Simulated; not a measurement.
# Run report: CuO, geometry relaxation (part 1 of 2)

System: CuO (C2/c, 4 atoms in the cell).
Method: DFT PBE+U, scalar-relativistic, plane waves, PAW, Ueff = 4 eV on Cu d, spin-polarised.

The structure derives from an entry of the Crystallography Open Database. Figures and captions count atoms from 1; the log counts them from 0 in places.

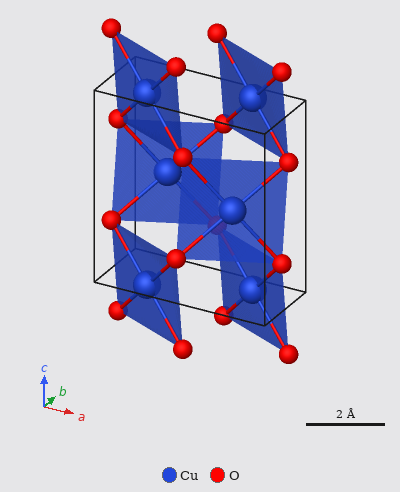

The structure as given in the input (polyhedral view of the cell 2 times as large as that of the calculation, set on its symmetry axes, seen slightly off an axis; polyhedra are completed across the faces of the cell).

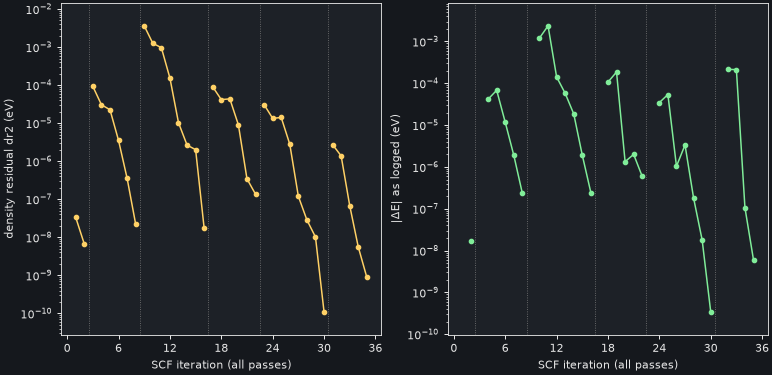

Convergence of the self-consistent field: density residual dr2 and size of the energy change against the SCF iteration. The dotted lines part the SCF passes of the relaxation: geometry steps, rejected trials and re-solves on a re-selected basis. The 6 passes take 2 to 8 iterations each, 35 in all.

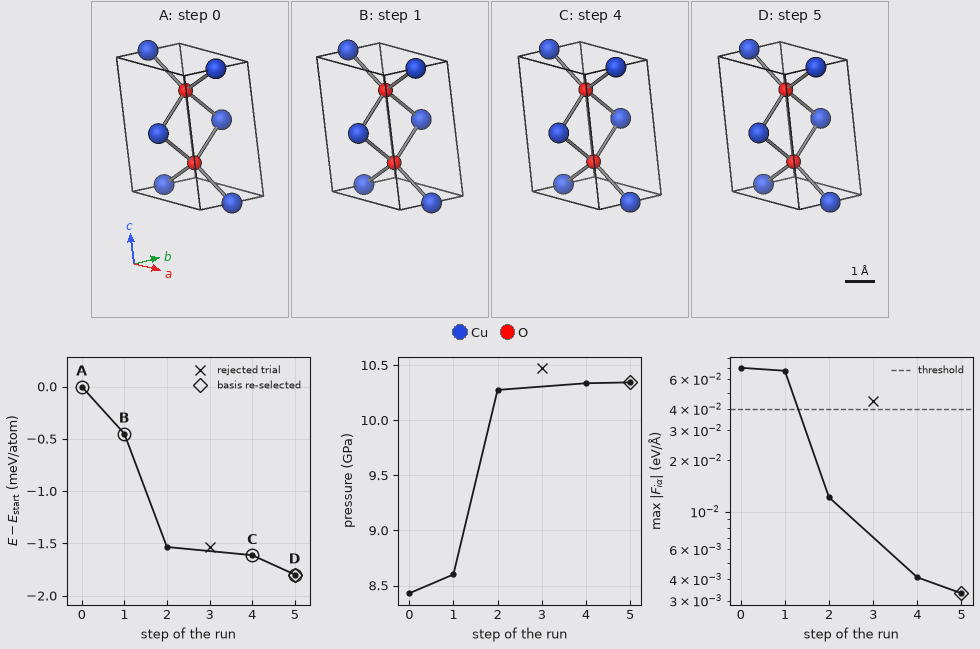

Frames of the relaxation (ball-and-stick view of the cell of the calculation, seen at an oblique angle) above the curves, on which the letters mark them (the first geometry is step 0 here and step 1 in the log).

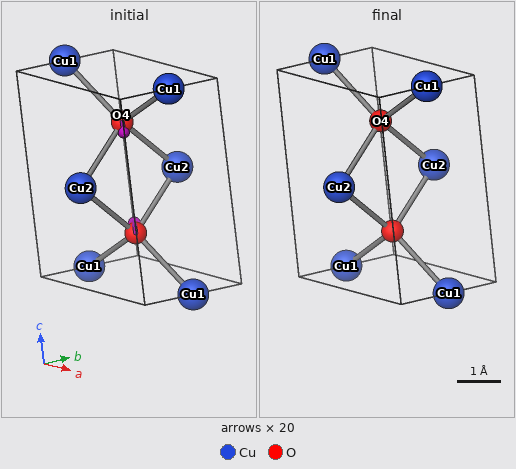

Before (left) and after (right) the relaxation, at one scale (ball-and-stick view of the cell of the calculation, seen at an oblique angle). The pink arrows give the displacements (without the part carried along by the change of the cell), magnified 20 times. The largest moves relative to the cell, 0.049 Å, are those of O3 and O4. Cu stays in place. The drawn cell changes at constant volume: a = b 2.900 → 2.877 Å (−0.8 %), c 5.129 → 5.151 Å (+0.4 %), α 97.7° → 96.6°, β 97.7° → 96.6°, γ 72.3° → 73.9°. Among the contacts that change: Cu1–O3 1.951 → 1.939 Å. Among the angles that change: Cu1–O3–Cu2 145.8° → 142.2°, Cu1–O3–Cu2 108.8° → 111.0°. The space group stays C2/c (No. 15). Over 4 geometry steps the energy falls by 1.6 meV per atom. The largest force component goes from 0.07 to 0.0033 eV/Å. Pressure: 8.43 GPa at the start and 10.34 GPa at the end. The line search rejected the trial step at point 3 (counted from 0) and went back. A last SCF at the same geometry on a re-selected plane-wave basis shifts the energy by −0.2 meV per atom. (Atoms are counted from 1 in the order of the input.)

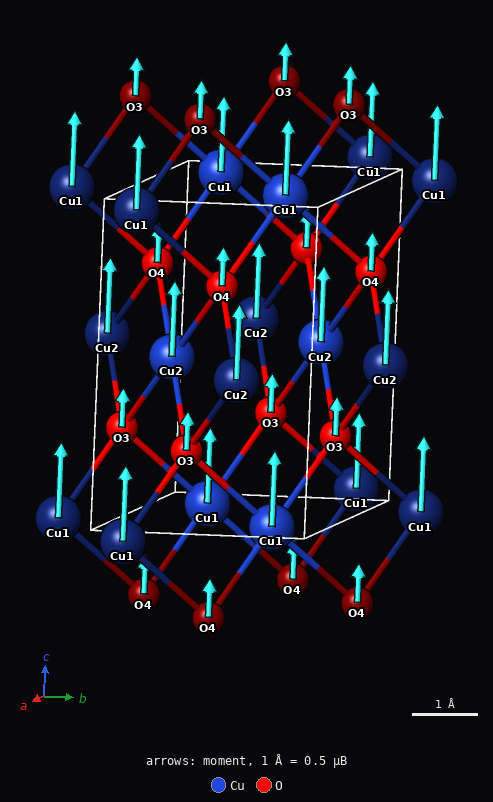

Magnetic moments of the sites as teal arrows (ball-and-stick view of the cell 2 times as large as that of the calculation, set on its symmetry axes, seen slightly off an axis; neighbours outside the cell are drawn fainter; atoms are numbered from 1 in the order of the input); small moments hardly show. The run is collinear, so the axis drawn is arbitrary. Site moments: Cu1, Cu2 (0.60 μB); O3, O4 (0.32 μB). They are counted near the atoms and needn't add up to the moment of the cell.

The input that produced these results follows, with the program's output.

**The input**
```yaml
crystal:
  lattice:
    - [2.34185, -1.7113, 0.0]
    - [2.34185, 1.7113, 0.0]
    - [-0.8500274268, 0.0, 5.0578693947]
  atoms:
    - { symbol: Cu, position: [0.0, 0.5, 0.0], spin: 0.67 }
    - { symbol: Cu, position: [0.5, 0.0, 0.5], spin: 0.67 }
    - { symbol: O, position: [0.5816, 0.4184, 0.25] }
    - { symbol: O, position: [0.4184, 0.5816, 0.75] }
basis:
  ecutwfc: 420
  ecutrho_ratio: 4
kpoints:
  mp_grid: { grid: [8, 8, 4] }
hamiltonian:
  xc: pbe
  hubbard: { sites: [{ species: Cu, l: d, u_eff: 4.0 }] }
scf:
  occupations: { method: gaussian, width: 0.05 }
  lower_state_search: "off"
output:
  forces: true
  stress: true
  eigenvalues: true
  populations: true
magnetization:
  spin_polarized: true
relax:
  f_tol: 0.04
  max_steps: 40
  cell: { stress_tol: 0.4, fix: [volume] }
checkpoint:
  read: start.run
  write: ck
  compress: false
  write_wavefunctions: false
  write_every: 100000
```

Command:
```bash
dft run input.yaml --threads 8 --pin off --max-ram 22528MiB --backend cpu --events-out ev --progress --plain --runs-dir out
```

**The program's output**
```
Warning: checkpoint.read: spin seed differs: saved fd2eb2c3a313…, current 8968b9548bd1…; the loaded state replaces the seed-built initial guess (but the starting_ns of a DFT+U solve that opens without the state's occupation matrices), so the run may converge into the producing seed's basin, or, where the symmetry group that follows from this deck's starting moments and starting_ns does not hold the saved magnetisation, lose that magnetisation at its first build. Where atoms have moved since the state was saved, this difference can also decide whether moments are moved with them. A self-consistent run of this deck without the state starts from its starting moments and, under a DFT+U term, its starting_ns
Cu: projections on atomic orbitals take those of the free atom [Ne] 3s2 3p6 3d10 4s1, of charge +0.00 (hamiltonian.pseudopotentials.projection_atoms); the dataset's partial waves leave at most 2.0e-6 of an orbital's norm unspanned inside its sphere
O: projections on atomic orbitals take those of the free atom [He] 2s2 2p4, of charge +0.00 (hamiltonian.pseudopotentials.projection_atoms); the dataset's partial waves leave at most 1.9e-8 of an orbital's norm unspanned inside its sphere
Engine: dft, aarch64-unknown-linux-gnu
Pseudopotentials: kind: paw
Pseudopotential: Cu, paw, valence charge 19, recommended cutoff 420 eV (normal), Cu.paw
Pseudopotential: O, paw, valence charge 6, recommended cutoff 420 eV (normal), O.paw
Functional definition: PBE
  parameter kappa = 0.804
  parameter beta = 0.06672455060314922
  exchange = pbe_x(kappa = kappa, mu = beta*pi^2/3)
  correlation = pbe_c(beta = beta)
Crystal: 4 atoms, lattice volume = 40.540 Å³
Basis set: ecut = 420 eV, 787 PW (Γ), exchange–correlation on 40×40×72 points (8 copies of the dense FFT grid, shifted against one another)
Bands: 31, of which v1, the nominal top of the filled ones, is band 25 counted from 1 (24 counted from 0)
Symmetry: 4 space group operations
Space group: C2/c (ITA 15), of the structure as read, at distance tolerance 3.4e-5 Å
Magnetic group: BNS 15.85 (UNI 92), of the structure as read, at distance tolerance 3.4e-5 Å
k-points: 78 of 256
Non-local potential: Cu, projectors of the file, l = 0: 3, l = 1: 2, l = 2: 3, l = 3: 1
Non-local potential: O, projectors of the file, l = 0: 2, l = 1: 2, l = 2: 1
PAW form: soft (Blöchl's): semilocal exchange-correlation on the pseudo side does not see the compensation charge
PAW one-centre angular grid: Cu, 590 points (default); XC on 64 Gauss nodes
PAW one-centre angular grid: O, 110 points (default); XC on 64 Gauss nodes
Initial density: read from a saved state, or passed on in memory by an earlier SCF of this step, an earlier step, the calling program or the single point that the run made first
Stability of the state it starts from, as read at its close in the collinear treatment: not read negative (Ritz values of 1 − χ₀K, real part plus size of imaginary part, from 0.61 to 0.79, by its mixing steps under the symmetry group of the SCF that read it); its run was given moments
Starting moments: Σ|m| = 1.34 μB on 2 of 4 sites; this step starts from the density that it was given
Initial wavefunctions: pseudopotential atomic-orbital guess
Functional: x = pbe(κ = 0.804, μ = 0.2195149727645171), c = pbe(β = 0.06672455060314922)
iter 1 solved again at ethr=4.10e-8 eV; its pass at ethr=3.10e-3 eV (dr2=2.05e-5 eV) is discarded
SCF iter   1: F=—  HF=-14380.693495 eV  |F-HF|=—  |Δ(HF+E_count)|=         —  Δρ=7.55e-6 (↑4.31e-6 ↓7.55e-6)  dr2=3.32e-8  dr2_m=2.35e-9  M=1.911 μB ∫|m|=1.978 μB  β_m=0.30  ethr=4.10e-8  ⟨swp⟩=3.0  Hψ=30207  notcnv=0
preconditioner: auto → Kerker (q_TF=auto, 2.825 Å⁻¹)  [metal: Δε(μ)=0.042 eV  Ē_g=13.376 eV  σ=0.050 eV  W_gap=0.40  n_scr=20 (ndim 8)  ℏωp=34.0 eV  f_vac=0.000  D(μ)=0.63/eV (n_scr^D=2)]
spin=Collinear: Kerker preconditioning applied to the charge; magnetization (m = ρ↑ − ρ↓) channel mixes plain (no charge-response kernel on spin).
SCF iter   2: F=-14380.693495 eV  HF=-14380.693495 eV  |F-HF|=4.74e-9  |Δ(HF+E_count)|=   1.74e-8  Δρ=3.72e-6 (↑2.06e-6 ↓3.72e-6)  dr2=6.65e-9  dr2_m=6.32e-10  M=1.911 μB ∫|m|=1.978 μB  ethr=6.64e-11  ⟨swp⟩=5.4  Hψ=16438  notcnv=0
SCF 1 converged in 2 iterations: F = -14380.693495 eV  dr2 = 6.65e-9
  greatest PAW one-centre occupation: 1.000 electrons in one spin orbital (limit 2), on the Cu atom at site 1 (counted from 0), in its partial waves of l = 0
relax step   1: F+E_penalty+E_count = -14380.69349545 eV  Δ(F+E_penalty+E_count) = +0.000e0 eV  max|allowed force component| = 6.995e-2 eV/Å  Δτ_max = 0.0000 Å  P = +8.429 GPa  Ω = 40.540 Å³  fix = [volume]  reactions: volume +8.429 GPa  (2 SCF iters, dr2 threshold 1.00e-7 eV, accepted)
Initial density: handed on by an earlier stage of this run
Initial wavefunctions: those handed on with the density
iter 1 solved again at ethr=1.76e-7 eV; its pass at ethr=3.10e-3 eV (dr2=8.81e-5 eV) is discarded
SCF iter   1: F=—  HF=-14380.695171 eV  |F-HF|=—  |Δ(HF+E_count)|=         —  Δρ=7.07e-4 (↑3.58e-4 ↓7.07e-4)  dr2=9.22e-5  dr2_m=5.71e-5  M=1.912 μB ∫|m|=1.979 μB  β_m=0.30  ethr=1.76e-7  ⟨swp⟩=2.8  Hψ=22923  notcnv=0
preconditioner: auto → Kerker (q_TF=auto, 2.825 Å⁻¹)  [metal: Δε(μ)=0.044 eV  Ē_g=13.387 eV  σ=0.050 eV  W_gap=0.41  n_scr=20 (ndim 8)  ℏωp=34.0 eV  f_vac=0.000  D(μ)=0.60/eV (n_scr^D=2)]
spin=Collinear: Kerker preconditioning applied to the charge; magnetization (m = ρ↑ − ρ↓) channel mixes plain (no charge-response kernel on spin).
SCF iter   2: F=—  HF=-14380.695213 eV  |F-HF|=—  |Δ(HF+E_count)|=   4.17e-5  Δρ=4.93e-4 (↑2.45e-4 ↓4.93e-4)  dr2=3.05e-5  dr2_m=3.09e-5  M=1.911 μB ∫|m|=1.979 μB  β_m=0.58  ethr=1.76e-7  ⟨swp⟩=2.0  Hψ=7042  notcnv=0
SCF iter   3: F=—  HF=-14380.695281 eV  |F-HF|=—  |Δ(HF+E_count)|=   6.82e-5  Δρ=2.59e-4 (↑1.31e-4 ↓2.59e-4)  dr2=2.25e-5  dr2_m=4.93e-6  M=1.911 μB ∫|m|=1.979 μB  β_m=0.60  ethr=6.10e-8  ⟨swp⟩=2.0  Hψ=7398  notcnv=0
SCF iter   4: F=—  HF=-14380.695293 eV  |F-HF|=—  |Δ(HF+E_count)|=   1.17e-5  Δρ=1.06e-4 (↑3.25e-5 ↓1.06e-4)  dr2=3.51e-6  dr2_m=6.56e-7  M=1.910 μB ∫|m|=1.978 μB  β_m=0.77  ethr=4.50e-8  ⟨swp⟩=2.5  Hψ=8086  notcnv=0
SCF iter   5: F=—  HF=-14380.695295 eV  |F-HF|=—  |Δ(HF+E_count)|=   1.90e-6  Δρ=2.84e-5 (↑2.01e-5 ↓2.84e-5)  dr2=3.55e-7  dr2_m=5.97e-8  M=1.910 μB ∫|m|=1.978 μB  β_m=0.80  ethr=8.00e-10  ⟨swp⟩=3.0  Hψ=17881  notcnv=0
SCF iter   6: F=-14380.695295 eV  HF=-14380.695295 eV  |F-HF|=2.36e-8  |Δ(HF+E_count)|=   2.34e-7  Δρ=9.02e-6 (↑4.31e-6 ↓9.02e-6)  dr2=2.21e-8  dr2_m=7.27e-9  M=1.910 μB ∫|m|=1.978 μB  ethr=7.09e-10  ⟨swp⟩=4.8  Hψ=16831  notcnv=0
SCF 2 converged in 6 iterations: F = -14380.695295 eV  dr2 = 2.21e-8
relax step   2: F+E_penalty+E_count = -14380.69529491 eV  Δ(F+E_penalty+E_count) = -1.799e-3 eV  max|allowed force component| = 6.718e-2 eV/Å  Δτ_max = 0.0057 Å  P = +8.600 GPa  Ω = 40.540 Å³  energy of the carried Pulay correction = -9.294e-17 eV  fix = [volume]  reactions: volume +8.600 GPa  (6 SCF iters, dr2 threshold 4.00e-7 eV, accepted)
Basis set: ecut = 420 eV, 799 PW (Γ), exchange–correlation on 40×40×72 points (8 copies of the dense FFT grid, shifted against one another)
iter 1 solved again at ethr=7.15e-6 eV; its pass at ethr=3.10e-3 eV (dr2=3.58e-3 eV) is discarded
SCF iter   1: F=—  HF=-14380.695839 eV  |F-HF|=—  |Δ(HF+E_count)|=         —  Δρ=4.34e-3 (↑2.17e-3 ↓4.34e-3)  dr2=3.61e-3  dr2_m=2.22e-3  M=1.911 μB ∫|m|=1.979 μB  β_m=0.30  ethr=7.15e-6  ⟨swp⟩=2.4  Hψ=25460  notcnv=0
preconditioner: auto → Kerker (q_TF=auto, 2.825 Å⁻¹)  [metal: Δε(μ)=0.041 eV  Ē_g=13.456 eV  σ=0.050 eV  W_gap=0.39  n_scr=18 (ndim 8)  ℏωp=34.0 eV  f_vac=0.001  D(μ)=0.56/eV (n_scr^D=2)]
spin=Collinear: Kerker preconditioning applied to the charge; magnetization (m = ρ↑ − ρ↓) channel mixes plain (no charge-response kernel on spin).
SCF iter   2: F=—  HF=-14380.697047 eV  |F-HF|=—  |Δ(HF+E_count)|=   1.21e-3  Δρ=3.09e-3 (↑1.46e-3 ↓3.09e-3)  dr2=1.26e-3  dr2_m=1.24e-3  M=1.908 μB ∫|m|=1.976 μB  β_m=0.60  ethr=7.15e-6  ⟨swp⟩=1.0  Hψ=4836  notcnv=0
SCF iter   3: F=—  HF=-14380.699409 eV  |F-HF|=—  |Δ(HF+E_count)|=   2.36e-3  Δρ=1.55e-3 (↑8.31e-4 ↓1.55e-3)  dr2=9.65e-4  dr2_m=1.40e-4  M=1.908 μB ∫|m|=1.977 μB  β_m=0.56  ethr=2.53e-6  ⟨swp⟩=2.0  Hψ=7608  notcnv=0
SCF iter   4: F=—  HF=-14380.699552 eV  |F-HF|=—  |Δ(HF+E_count)|=   1.42e-4  Δρ=6.34e-4 (↑2.08e-4 ↓6.34e-4)  dr2=1.53e-4  dr2_m=2.26e-5  M=1.904 μB ∫|m|=1.972 μB  β_m=0.68  ethr=1.93e-6  ⟨swp⟩=2.0  Hψ=7348  notcnv=0
SCF iter   5: F=—  HF=-14380.699609 eV  |F-HF|=—  |Δ(HF+E_count)|=   5.76e-5  Δρ=1.89e-4 (↑7.96e-5 ↓1.89e-4)  dr2=1.03e-5  dr2_m=2.87e-6  M=1.905 μB ∫|m|=1.973 μB  β_m=0.83  ethr=3.06e-7  ⟨swp⟩=2.0  Hψ=6870  notcnv=0
SCF iter   6: F=—  HF=-14380.699628 eV  |F-HF|=—  |Δ(HF+E_count)|=   1.86e-5  Δρ=9.28e-5 (↑2.94e-5 ↓9.28e-5)  dr2=2.66e-6  dr2_m=6.72e-7  M=1.905 μB ∫|m|=1.973 μB  β_m=0.91  ethr=2.06e-8  ⟨swp⟩=2.0  Hψ=7987  notcnv=0
SCF iter   7: F=—  HF=-14380.699630 eV  |F-HF|=—  |Δ(HF+E_count)|=   1.91e-6  Δρ=6.76e-5 (↑1.92e-5 ↓6.76e-5)  dr2=2.01e-6  dr2_m=2.63e-7  M=1.905 μB ∫|m|=1.974 μB  β_m=0.96  ethr=5.32e-9  ⟨swp⟩=2.1  Hψ=7202  notcnv=0
SCF iter   8: F=-14380.699630 eV  HF=-14380.699630 eV  |F-HF|=1.78e-8  |Δ(HF+E_count)|=   2.44e-7  Δρ=8.31e-6 (↑2.92e-6 ↓8.31e-6)  dr2=1.72e-8  dr2_m=3.80e-9  M=1.905 μB ∫|m|=1.974 μB  ethr=8.00e-10  ⟨swp⟩=3.0  Hψ=17933  notcnv=0
SCF 3 converged in 8 iterations: F = -14380.699630 eV  dr2 = 1.72e-8
relax step   3: F+E_penalty+E_count = -14380.69962961 eV  Δ(F+E_penalty+E_count) = -4.335e-3 eV  max|allowed force component| = 1.213e-2 eV/Å  Δτ_max = 0.0400 Å  P = +10.275 GPa  Ω = 40.540 Å³  energy of the carried Pulay correction = +6.196e-17 eV  fix = [volume]  reactions: volume +10.275 GPa  (8 SCF iters, dr2 threshold 4.00e-7 eV, accepted)
Basis set: ecut = 420 eV, 807 PW (Γ), exchange–correlation on 40×40×72 points (8 copies of the dense FFT grid, shifted against one another)
iter 1 solved again at ethr=1.67e-7 eV; its pass at ethr=3.10e-3 eV (dr2=8.33e-5 eV) is discarded
```

Timing: the PBE+U fixed-volume relaxation behind this (4 atoms in its input) needed 8.2 s of wall time on 8 threads of Arm Neoverse V2, with a peak memory of 0.58 GiB. The host was shared, so the time is rough. The program was a development build.
